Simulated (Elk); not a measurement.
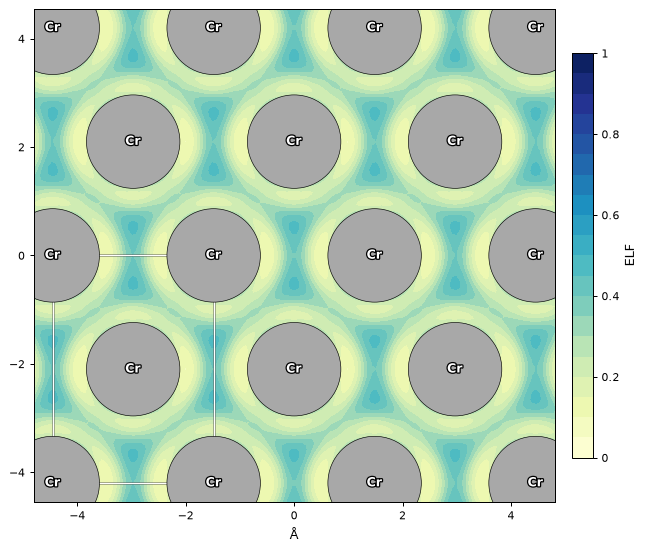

Figure 1: Cr. Electron localisation function on the (011) plane of the conventional cell. Grey discs cover the atomic cores.

Space group Im-3m; a structure from a database of computed crystals, not necessarily the ambient phase; the SCF solution may not be the lowest one; spin-polarised.

Computed with Kohn-Sham DFT of a periodic cell, PBEsol, APW+lo converged in Elk.

**Describe what can be read from this map.**

The plane passes through Cr nuclei. Cr–Cr (2.57 Å): the ELF is about 0.30 at the midpoint (no localised pair shows between them).

The PBEsol single point behind this took 2.3 min on 2 threads of Arm Neoverse V2. Launch command: `OMP_NUM_THREADS=2 elk`. The host was shared with other jobs.
